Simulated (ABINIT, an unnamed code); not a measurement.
# Quasiparticle gap of BN (Qingsongite) in ABINIT, part 2 of 2

Aim: the G0W0 gap of BN (Qingsongite) on LDA, step by step.

ABINIT 10.8.3.22 (patched build); LDA and many-body steps on it, plane waves. Known limits of the many-body steps: not at the basis limit; coarse k mesh.

So far. Step 2 (Ground state): The gap is indirect, with the least direct gap 4.33 eV higher. Step 3 (Bands along the symmetry lines): The gap is 4.420 eV, as in the run before at this level.

## (4) Empty states on the mesh, 6×6×6 mesh, 85 bands

Level of this step: DFT, LDA, plane waves, norm-conserving pseudopotentials (ABINIT).

The sums over transitions need many empty states on a uniform mesh; this step solves for them.

Input file run.abi:

```
acell 3*1.0 Angstrom
rprim 
  -0.000000000000 1.807500000000 1.807500000000
  1.807500000000 0.000000000000 1.807500000000
  1.807500000000 1.807500000000 -0.000000000000
ntypat 2
znucl 5 7
natom 2
typat 1 2
xred 
  0.000000000000 0.000000000000 0.000000000000
  0.250000000000 0.250000000000 0.250000000000
pp_dirpath "pseudos"
pseudos "B.upf, N.upf"
ecut 36
ngkpt 6 6 6
nshiftk 1
shiftk 0 0 0
kptopt 1
chksymbreak 0
iscf -2
irdden 1
istwfk *1
nband 85
nbdbuf 6
tolwfr 1e-09
nstep 60
prtvol 0
indata_prefix "in"
outdata_prefix "out"
tmpdata_prefix "tmp"
```

On the command line:

```
> abinit run.abi > log
```

Numbers of over 12 decimals in the logs are rounded to 6 here.

Output:

```text
.Version 10.8.3.22 of ABINIT. v10.8.2 released Aug 2026.

 Symmetries : space group F-4 3 m (#216); Bravais cF (face-center cubic)
[... echo of the input left out ...]
== DATASET  1 ==================================================================
-   mpi_nproc: 1, omp_nthreads: -1 (-1 if OMP is not activated)

--- !DatasetInfo
iteration_state: {dtset: 1, }
dimensions: {natom: 2, nkpt: 16, mband: 85, nsppol: 1, nspinor: 1, nspden: 1, mpw: 869, }
cutoff_energies: {ecut:  36.0, pawecutdg:  -1.0, }
electrons: {nelect:   8.00000000E+00, charge:   0.00000000E+00, occopt:   1.00000000E+00, tsmear:   1.00000000E-02, }

 Real(R)+Recip(G) space primitive vectors, cartesian coordinates (Bohr,Bohr^-1):
 R(1)=  0.0000000  3.4156800  3.4156800  G(1)= -0.1463837  0.1463837  0.1463837
 R(2)=  3.4156800  0.0000000  3.4156800  G(2)=  0.1463837 -0.1463837  0.1463837
 R(3)=  3.4156800  3.4156800  0.0000000  G(3)=  0.1463837  0.1463837 -0.1463837
 Unit cell volume ucvol=  7.9700586E+01 bohr^3
 Angles (23,13,12)=  6.00000000E+01  6.00000000E+01  6.00000000E+01 degrees

 getcut: wavevector=  0.0000  0.0000  0.0000  ngfft=  30  30  30
         ecut(hartree)=     36.000   => boxcut(ratio)=   2.30194

 getcut : COMMENT -
  Note that boxcut > 2.2 ; recall that boxcut=Gcut(box)/Gcut(sphere) = 2
  is sufficient for exact treatment of convolution.
  Such a large boxcut is a waste : you could raise ecut
  e.g. ecut=   47.690509 Hartrees makes boxcut=2

--- Pseudopotential description ------------------------------------------------
- B Generated using ONCVPSP code by D. R. Hamann
-  5.00000   3.00000  180309                  znucl, zion, pspdat
12 -1012 1 -1 1498                            pspcod,pspxc,lmax,lloc,mmax
     nproj     2     2
  pspatm : epsatm=    3.19369156
         --- l  ekb(1:nproj) -->
             0    8.437831    1.245441
             1   -3.670611   -0.766497
 pspatm: atomic psp has been read  and splines computed

- N Generated using ONCVPSP code by D. R. Hamann
-  7.00000   5.00000  180309                  znucl, zion, pspdat
12 -1012 1 -1 1058                            pspcod,pspxc,lmax,lloc,mmax
     nproj     2     2
  pspatm : epsatm=    5.30777321
         --- l  ekb(1:nproj) -->
             0    7.408032    0.617798
[...]
pspatm: atomic psp has been read  and splines computed

--------------------------------------------------------------------------------

================================================================================
 prteigrs : about to open file out_EIG
 Non-SCF case, kpt    1 (  0.00000  0.00000  0.00000), residuals and eigenvalues=
  1.33E-10  4.96E-11  6.55E-11  7.38E-11  7.19E-11  3.99E-10  8.46E-10  3.62E-10
  2.22E-10  1.66E-10  8.83E-10  1.50E-10  3.60E-10  8.79E-10  8.09E-10  1.15E-10
  1.94E-10  7.66E-10  7.22E-11  3.76E-10  9.15E-10  1.83E-10  4.45E-10  1.01E-10
[...]
1.16E-07  1.67E-07  9.77E-10  5.68E-06  3.62E-05
 -4.4300E-01  2.9421E-01  2.9421E-01  2.9421E-01  6.1568E-01  6.1568E-01
  6.1568E-01  6.7793E-01  1.1937E+00  1.3294E+00  1.3294E+00  1.3316E+00
  1.3316E+00  1.3316E+00  1.5911E+00  2.0094E+00  2.0094E+00  2.0094E+00
[...]
7.3582E+00  7.3907E+00  7.3907E+00  7.3907E+00  7.4119E+00  7.4119E+00
  7.4119E+00  7.5087E+00  7.5087E+00  7.5087E+00  7.6175E+00  7.6176E+00
  7.6221E+00
 prteigrs : prtvol=0 or 1, do not print more k-points.

--- !ResultsGS
iteration_state: {dtset: 1, }
comment   : Summary of ground state results
lattice_vectors:
- [ -0.0000000,   3.4156800,   3.4156800, ]
- [  3.4156800,   0.0000000,   3.4156800, ]
- [  3.4156800,   3.4156800,  -0.0000000, ]
lattice_lengths: [   4.83050,    4.83050,    4.83050, ]
lattice_angles: [ 60.000,  60.000,  60.000, ] # degrees, (23, 13, 12)
lattice_volume:   7.9700586E+01
convergence: {deltae:  0.000E+00, res2:  0.000E+00, residm:  9.950E-10, diffor:  0.000E+00, }
etotal    :  -1.34252798E+01
entropy   :   0.00000000E+00
fermie    :   2.94210603E-01
cartesian_stress_tensor: null
pressure_GPa: null
xred      :
- [  0.0000E+00,   0.0000E+00,   0.0000E+00,  B]
- [  2.5000E-01,   2.5000E-01,   2.5000E-01,  N]
cartesian_forces: null
force_length_stats: {min: null, max: null, mean: null, }

 Integrated electronic density in atomic spheres:
 ------------------------------------------------
 Atom  Sphere_radius  Integrated_density
[...]
================================================================================

 ----iterations are completed or convergence reached----

 Mean square residual over all n,k,spin=   40.531E-11; max=  99.500E-11
 reduced coordinates (array xred) for    2 atoms
       0.000000000000      0.000000000000      0.000000000000
       0.250000000000      0.250000000000      0.250000000000

 cartesian coordinates (angstrom) at end:
    1      0.000000     0.000000     0.000000
    2      0.903750     0.903750     0.903750
 length scales=  1.889726125908  1.889726125908  1.889726125908 bohr
              =  1.000000000000  1.000000000000  1.000000000000 angstroms
 prteigrs : about to open file out_EIG
 Eigenvalues (hartree) for nkpt=  16  k points:
 kpt#   1, nband= 85, wtk=  0.00463, kpt=  0.0000  0.0000  0.0000 (reduced coord)
[...]
6.42322    6.42322    6.42322    6.57062    6.90154    6.90154    6.90154    7.35821
   7.35821    7.39067    7.39067    7.39067    7.41187    7.41187    7.41187    7.50867
   7.50867    7.50867    7.61745    7.61761    7.62209
 prteigrs : prtvol=0 or 1, do not print more k-points.

== END DATASET(S) ==============================================================
================================================================================

 -outvars: echo values of variables after computation  --------
            nband          85
             nkpt          16
          spgroup         216
 [... the other variables as echoed above ...]

 Calculation completed.
```

This step gave:

```yaml
gap: 4.420 eV
k_of_the_valence_top: 0, 0, 0
k_of_the_conduction_bottom: 0.5, 0.5, 0
least_direct_gap: 8.748 eV
k_points_computed: 16
lowest_point_of_the_top_converged_band_above_the_valence_top: 178.8490 eV
```

On this mesh the gap is 4.420 eV.

## (5) Screening, 6×6×6 mesh, 79 bands, screening to 217.7 eV

The RPA dielectric matrix is built and inverted for each q.

This step: RPA screening on LDA, plane waves, norm-conserving pseudopotentials.

run.abi, as its differences from that of step 4:

```diff
@@ -20,10 +20,11 @@
 chksymbreak 0
-iscf -2
-irdden 1
 istwfk *1
-nband 85
-nbdbuf 6
-tolwfr 1e-09
-nstep 60
-prtvol 0
+occopt 1
+irdwfk 1
+optdriver 3
+nband 79
+ecuteps 8
+inclvkb 2
+awtr 1
+symchi 1
 indata_prefix "in"
```

On the command line:

```
> abinit run.abi > log
```

Output:

```text
.Version 10.8.3.22 of ABINIT. v10.8.2 released Aug 2026.

 Symmetries : space group F-4 3 m (#216); Bravais cF (face-center cubic)
[... echo of the input left out ...]
== DATASET  1 ==================================================================
-   mpi_nproc: 1, omp_nthreads: -1 (-1 if OMP is not activated)

--- !DatasetInfo
iteration_state: {dtset: 1, }
dimensions: {natom: 2, nkpt: 16, mband: 79, nsppol: 1, nspinor: 1, nspden: 1, mpw: 869, }
cutoff_energies: {ecut:  36.0, pawecutdg:  -1.0, }
electrons: {nelect:   8.00000000E+00, charge:   0.00000000E+00, occopt:   1.00000000E+00, tsmear:   1.00000000E-02, }

 SCREENING: Calculation of the susceptibility and dielectric matrices

 Based on a program developped by R.W. Godby, V. Olevano, G. Onida, and L. Reining.
 Incorporated in ABINIT by V. Olevano, G.-M. Rignanese, and M. Torrent.
.Using double precision arithmetic ; gwpc =  8

[... cell and pseudopotentials left out ...]
--------------------------------------------------------------------------------

 ==== K-mesh for the wavefunctions ====
 Number of points in the irreducible wedge :    16
[... list of points left out ...]
 Together with 24 symmetry operations and time-reversal symmetry
 yields   216 points in the full Brillouin Zone.

 ==== Q-mesh for the screening function ====
 Number of points in the irreducible wedge :    16
[... list of points left out ...]
 Together with 24 symmetry operations and time-reversal symmetry
 yields   216 points in the full Brillouin Zone.

 setmesh: FFT mesh size selected  =    20x   20x   20
          total number of points  =         8000

 vcoul_init : cutoff-mode = AUXILIARY_FUNCTION
 q-points for optical limit:   1
     1)      0.000010    0.000020    0.000030

- screening: taking advantage of time-reversal symmetry
- Maximum band index for partially occupied states nbvw = 4
- Remaining bands to be divided among processors   nbcw = 75
- Number of bands treated by each node ~75

 Number of electrons calculated from density =    8.0000; Expected =    8.0000
 average of density, n =  0.100376
 r_s =    1.3348
 omega_plasma =   30.5612 [eV]

 calculating chi0 at frequencies [eV] :
  1    0.000000E+00    0.000000E+00
  2    0.000000E+00    3.056116E+01

--------------------------------------------------------------------------------
  q-point number  1        q = ( 0.000000, 0.000000, 0.000000) [r.l.u.]
--------------------------------------------------------------------------------
[... chi0 elements left out ...]
 For q-point:  0.000010 0.000020 0.000030
  dielectric constant =   4.4479
  dielectric constant without local fields =   4.7911

  Average fulfillment of the sum rule on Im[epsilon] for q-point    1 :     91.59  [%]
[... wings left out ...]
  q-point number  2        q = ( 0.166667, 0.000000, 0.000000) [r.l.u.]
--------------------------------------------------------------------------------
[... chi0 elements left out ...]
  Average fulfillment of the sum rule on Im[epsilon] for q-point    2 :     98.17  [%]

 [... 14 further q-points ...]
```

Numbers from this step:

```yaml
eps_infinity_with_local_fields_on_this_mesh_along_the_program_s_q_direction: 4.448
the_same_without_local_fields: 4.791
plasma_frequency: 30.56 eV
plane_waves_in_the_screening_matrix: 65
```

Local fields lower ε∞ by 7 %. On a Γ-centred mesh this coarse the value itself is usually too large, while a short band sum pulls it down.

## (6) Self-energy, 6×6×6 mesh, 79 bands, screening to 217.7 eV

The self-energy is evaluated for the states that the input lists, and the levels follow from it, in one-shot runs by the linearised quasiparticle equation.

This step: G0W0 on LDA, plane waves, norm-conserving pseudopotentials.

run.abi, as its differences from that of step 5:

```diff
@@ -23,8 +23,17 @@
 irdwfk 1
-optdriver 3
+optdriver 4
 nband 79
+gwcalctyp 0
+ecutsigx 36
+symsigma 1
+nkptgw 2
+kptgw 
+  0.0000000000 0.0000000000 0.0000000000
+  0.5000000000 0.5000000000 0.0000000000
+bdgw 
+  2 7
+  3 6
 ecuteps 8
-inclvkb 2
-awtr 1
-symchi 1
+irdscr 1
+ppmodel 1
 indata_prefix "in"
```

On the command line:

```
> abinit run.abi > log
```

Output:

```text
.Version 10.8.3.22 of ABINIT. v10.8.2 released Aug 2026.

 Symmetries : space group F-4 3 m (#216); Bravais cF (face-center cubic)
[... echo of the input left out ...]
== DATASET  1 ==================================================================
-   mpi_nproc: 1, omp_nthreads: -1 (-1 if OMP is not activated)

--- !DatasetInfo
iteration_state: {dtset: 1, }
dimensions: {natom: 2, nkpt: 16, mband: 79, nsppol: 1, nspinor: 1, nspden: 1, mpw: 869, }
cutoff_energies: {ecut:  36.0, pawecutdg:  -1.0, }
electrons: {nelect:   8.00000000E+00, charge:   0.00000000E+00, occopt:   1.00000000E+00, tsmear:   1.00000000E-02, }

 SIGMA: Calculation of the GW corrections

 Based on a program developped by R.W. Godby, V. Olevano, G. Onida, and L. Reining.
 Incorporated in ABINIT by V. Olevano, G.-M. Rignanese, and M. Torrent.
.Using double precision arithmetic ; gwpc =  8

[... cell and pseudopotentials left out ...]
--------------------------------------------------------------------------------

 ==== K-mesh for the wavefunctions ====
 Number of points in the irreducible wedge :    16
[... list of points left out ...]
 Together with 24 symmetry operations and time-reversal symmetry
 yields   216 points in the full Brillouin Zone.

 ==== Q-mesh for screening function ====
 Number of points in the irreducible wedge :    16
[... list of points left out ...]
 Together with 24 symmetry operations and time-reversal symmetry
 yields   216 points in the full Brillouin Zone.

 vcoul_init : cutoff-mode = AUXILIARY_FUNCTION
 q-points for optical limit:   1
     1)      0.000010    0.000020    0.000030
 setmesh: FFT mesh size selected  =    25x   25x   25
          total number of points  =        15625

 Number of electrons calculated from density =    8.0000; Expected =    8.0000
 average of density, n =  0.100376
 r_s =    1.3348
 omega_plasma =   30.5612 [eV]

 === KS Band Gaps ===
  >>>> For spin  1
   Minimum direct gap =   8.7475 [eV], located at k-point      :   0.0000  0.0000  0.0000
   Fundamental gap    =   4.4200 [eV], Top of valence bands at :   0.0000  0.0000  0.0000
                                       Bottom of conduction at :   0.5000  0.5000  0.0000
 SIGMA fundamental parameters:
 PLASMON POLE MODEL  1
 number of plane-waves for SigmaX                  869
 number of plane-waves for SigmaC and W             65
 number of plane-waves for wavefunctions           869
 number of bands                                    79
 number of independent spin polarizations            1
 number of spinorial components                      1
 number of k-points in IBZ                          16
 number of q-points in IBZ                          16
 number of symmetry operations                      24
 number of k-points in BZ                          216
 number of q-points in BZ                          216
 number of frequencies for dSigma/dE                 9
 frequency step for dSigma/dE [eV]                0.25
 number of omega for Sigma on real axis              0
 max omega for Sigma on real axis  [eV]           0.00
 zcut for avoiding poles [eV]                     0.10

 EPSILON^-1 parameters (SCR file):
 dimension of the eps^-1 matrix on file             65
 dimension of the eps^-1 matrix used                65
 number of plane-waves for wavefunctions           869
 number of bands                                    79
 number of q-points in IBZ                          16
 number of frequencies                               2
 number of real frequencies                          1
 number of imag frequencies                          1

 matrix elements of self-energy operator (all in [eV])

 Perturbative Calculation

--- !SelfEnergy_ee
iteration_state: {dtset: 1, }
kpoint     : [   0.000,    0.000,    0.000, ]
spin       : 1
KS_gap     :    8.748
QP_gap     :   10.897
Delta_QP_KS:    2.150
data: !SigmaeeData |
     Band     E0 <VxcDFT>   SigX SigC(E0)      Z dSigC/dE  Sig(E)    E-E0       E
        2   8.006 -18.334 -22.055   2.568   0.827  -0.209 -19.287  -0.953   7.053
        3   8.006 -18.334 -22.055   2.568   0.827  -0.209 -19.287  -0.953   7.053
        4   8.006 -18.334 -22.055   2.568   0.827  -0.209 -19.287  -0.953   7.053
        5  16.753 -13.840  -7.141  -5.277   0.841  -0.189 -12.643   1.197  17.950
        6  16.753 -13.840  -7.141  -5.277   0.841  -0.189 -12.643   1.197  17.950
        7  16.753 -13.840  -7.141  -5.277   0.841  -0.189 -12.643   1.197  17.950

--- !SelfEnergy_ee
iteration_state: {dtset: 1, }
kpoint     : [   0.500,    0.500,    0.000, ]
spin       : 1
KS_gap     :    9.351
QP_gap     :   11.499
Delta_QP_KS:    2.148
data: !SigmaeeData |
     Band     E0 <VxcDFT>   SigX SigC(E0)      Z dSigC/dE  Sig(E)    E-E0       E
        3   3.075 -16.416 -21.623   3.560   0.816  -0.225 -17.760  -1.344   1.731
        4   3.075 -16.416 -21.623   3.560   0.816  -0.225 -17.760  -1.344   1.731
        5  12.426 -12.866  -7.423  -4.500   0.853  -0.172 -12.062   0.804  13.230
        6  17.261 -12.887  -6.730  -5.104   0.850  -0.176 -11.992   0.895  18.156

== END DATASET(S) ==============================================================
================================================================================

 -outvars: echo values of variables after computation  --------
           etotal      0.0000000000E+00
            nband          79
             nkpt          16
          spgroup         216
 [... the other variables as echoed above ...]

 Calculation completed.
```

This step gave:

- G0W0 gap on the points computed: 6.177 eV
- starting gap on the mesh: 4.420 eV
- k of the valence top: 0, 0, 0
- k of the conduction bottom: 0.5, 0.5, 0
- Z at the valence top: 0.827
- Z at the conduction bottom: 0.853
- least direct G0W0 gap on the computed points: 10.90 eV

The gap on the mesh goes from 4.42 eV to 6.18 eV, a correction of +1.76 eV.

Limits: finite bands, cutoff and mesh; coarse k mesh. v1 is the top filled band, c1 the lowest empty one. Levels before and after the correction, in eV, zero at the valence-band top of each column:

```csv
,conduction bottom,valence top
Kohn-Sham,4.42,0.00
G0W0,6.18,0.00
```

```csv
,level,energy (eV)
Kohn-Sham,Γ v3-v1,0.000
Kohn-Sham,Γ c1-c3,8.748
Kohn-Sham,(0.5 0.5 0) v2-v1,-4.931
Kohn-Sham,(0.5 0.5 0) c1,4.420
Kohn-Sham,(0.5 0.5 0) c2,9.255
G0W0,Γ v3-v1,0.000
G0W0,Γ c1-c3,10.897
G0W0,(0.5 0.5 0) v2-v1,-5.322
G0W0,(0.5 0.5 0) c1,6.177
G0W0,(0.5 0.5 0) c2,11.103
```

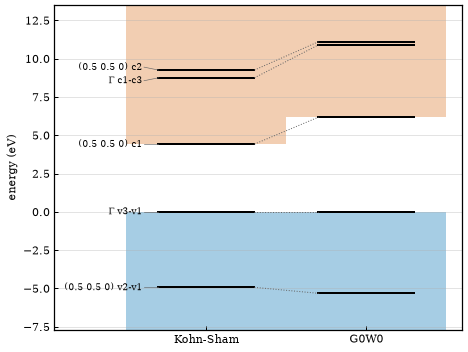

Levels before and after the correction. Shaded: valence and conduction bands.

## (8) Summary of results

| Item | Value |
| --- | --- |
| LDA gap | 4.42 eV, indirect |
| G0W0 gap on the mesh | 6.18 eV |
| GW settings | 6×6×6 mesh, 79 bands, screening to 217.7 eV, Godby-Needs plasmon pole |
| known limits | not at the basis limit; coarse k mesh |

G0W0 moves the gap on the mesh from 4.42 eV to 6.18 eV (+1.76 eV), with Z of 0.83 and 0.85 at the edges. Local fields lower the RPA ε∞ on this mesh from 4.79 to 4.45; a Γ-centred mesh this coarse tends to raise both, most where the direct gap is narrow, while a short band sum lowers them. Only 2 of the mesh's irreducible points were corrected, so a valley elsewhere could overtake. The dearest step here is «screening». Bands and cutoff are finite, so the gap is not at the basis limit. The miss can reach some tenths of an eV and take either sign; the mesh is an error of its own. In the G0W0 run levels were corrected at 2 k points alone, so a gap called «on the mesh» is the least over those, and an edge elsewhere would be missed. The 6×6×6 mesh is coarse for this cell, which bears on the long-range parts of exchange and screening.

[Paths, hosts, dates, memory and timing lines, banners, echoed tables and standing remarks are left out of the program output.]

[Logs are printed without paths, hosts, clocks, repeated set-up lines and the standing remarks that a program may print on its own settings, such as how far it seeks lower states.]

[Runs of the session that timed out or met a known fault of the program may be left out.]

[Hosts, paths, dates, database ids (printed as entryN), source tags and the programs' standing remarks are cut or masked in the printed files.]

[G0W0 gaps are taken among the corrected bands and points alone; a level outside them can change the order at an edge.]

[Where the unnamed code stands beside ABINIT at settings called matched, ABINIT's density can come from a denser mesh and the files from another edition; pairs whose starting gaps differed by over 0.03 eV were left out, so agreement reads better than it is.]
